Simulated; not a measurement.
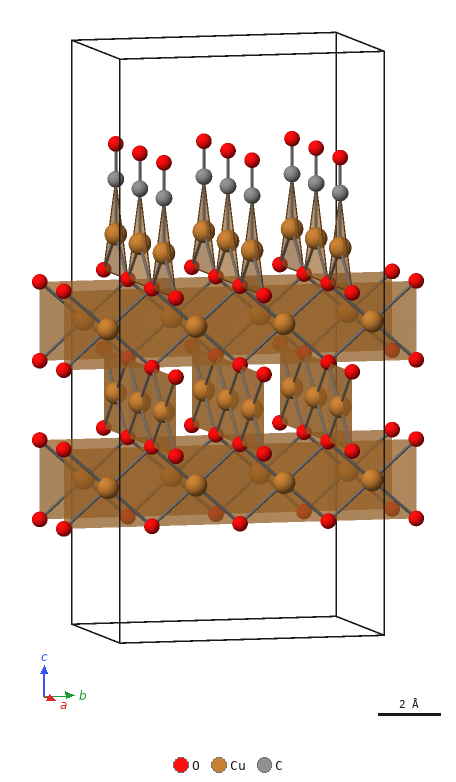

Figure 1. The input geometry (polyhedral view of the 2 × 3 repeat of the cell, with the vacuum cut short, seen slightly off an axis; polyhedra are completed across the faces of the cell). An atom can appear more than once, as a periodic image.

# Single-point calculation, with input and output: Cu4CO5 (part 1 of 3)

System: Cu4CO5 (slab, 10 atoms in the cell).
Method: DFT, PBE, plane waves, PAW, no spin polarisation.

The structure derives from a Materials Project entry.

Input:
```yaml
crystal:
  lattice:
    - [2.948703264, 0.0, 0.0]
    - [-0.0081921837, 2.9486918841, 0.0]
    - [0.0, 0.0, 29.1647087045]
  atoms:
    - { symbol: O, position: [0.5, 0.5, 0.2914481364] }
    - { symbol: Cu, position: [0.5, 0.0, 0.3356047759] }
    - { symbol: O, position: [0.5, 0.5, 0.3797614155] }
    - { symbol: Cu, position: [0.0, 0.5, 0.423918055] }
    - { symbol: O, position: [0.5, 0.5, 0.4679881798] }
    - { symbol: Cu, position: [0.5, 0.0, 0.5122615745] }
    - { symbol: O, position: [0.5, 0.5, 0.5557783811] }
    - { symbol: Cu, position: [0.0, 0.5, 0.6006091323] }
    - { symbol: C, position: [0.0, 0.5, 0.6617039879] }
    - { symbol: O, position: [0.0, 0.5, 0.7011004563] }
basis:
  ecutwfc: 420
kpoints:
  mp_grid: { grid: [10, 10, 1] }
hamiltonian:
  xc: pbe
scf:
  occupations: { method: methfessel_paxton, width: 0.005 }
output:
  forces: true
  eigenvalues: true
efield:
  axis: 3
  dipole_correction: true
  ramp_width: 0.04
```

Run on 2 threads of Arm Neoverse V1, 24 GiB of memory available, shared host.

Launch command:
```bash
dft run input.yaml --threads 2 --pin off --max-ram 5120MiB --backend cpu --events-out ev --progress --plain --runs-dir out
```

The program's output:
```
Engine: dft, aarch64-unknown-linux-gnu
Pseudopotentials: kind: paw
Pseudopotential: O, paw, valence charge 6, recommended cutoff 420 eV (normal), O.paw
Pseudopotential: Cu, paw, valence charge 19, recommended cutoff 420 eV (normal), Cu.paw
Pseudopotential: C, paw, valence charge 4, recommended cutoff 420 eV (normal), C.paw
Functional definition: PBE
  parameter kappa = 0.804
  parameter beta = 0.06672455060314922
  exchange = pbe_x(kappa = kappa, mu = beta*pi^2/3)
  correlation = pbe_c(beta = beta)
Crystal: 10 atoms, lattice volume = 253.582 Å³
Basis set: ecut = 420 eV, 4837 PW (Γ), exchange–correlation on 40×40×400 points (8 copies of the dense FFT grid, shifted against one another)
Bands: 66, of which v1, the nominal top of the filled ones, is band 55 counted from 1 (54 counted from 0)
Symmetry: 2 space group operations
Space group: P2 (ITA 3), of the structure as read, at distance tolerance 6.3e-5 Å
k-points: 52 of 100
Non-local potential: O, projectors of the file, l = 0: 2, l = 1: 2, l = 2: 1
Non-local potential: Cu, projectors of the file, l = 0: 3, l = 1: 2, l = 2: 3, l = 3: 1
Non-local potential: C, projectors of the file, l = 0: 2, l = 1: 2, l = 2: 1
PAW form: soft (Blöchl's): semilocal exchange-correlation on the pseudo side does not see the compensation charge
PAW one-centre angular grid: O, 110 points (default); XC on 64 Gauss nodes
PAW one-centre angular grid: Cu, 590 points (default); XC on 64 Gauss nodes
PAW one-centre angular grid: C, 110 points (default); XC on 64 Gauss nodes
Initial density: superposition of atomic densities (neutral atoms: chi_scale 0, normalization atom), corrected by the library's trained network
Initial wavefunctions: pseudopotential atomic-orbital guess
Functional: x = pbe(κ = 0.804, μ = 0.2195149727645171), c = pbe(β = 0.06672455060314922)
```

Timing: the run behind this (10 atoms in its input) took 93 s of wall time on 2 threads of Arm Neoverse V1. The machine was shared, so the time is rough. The program was a development build.
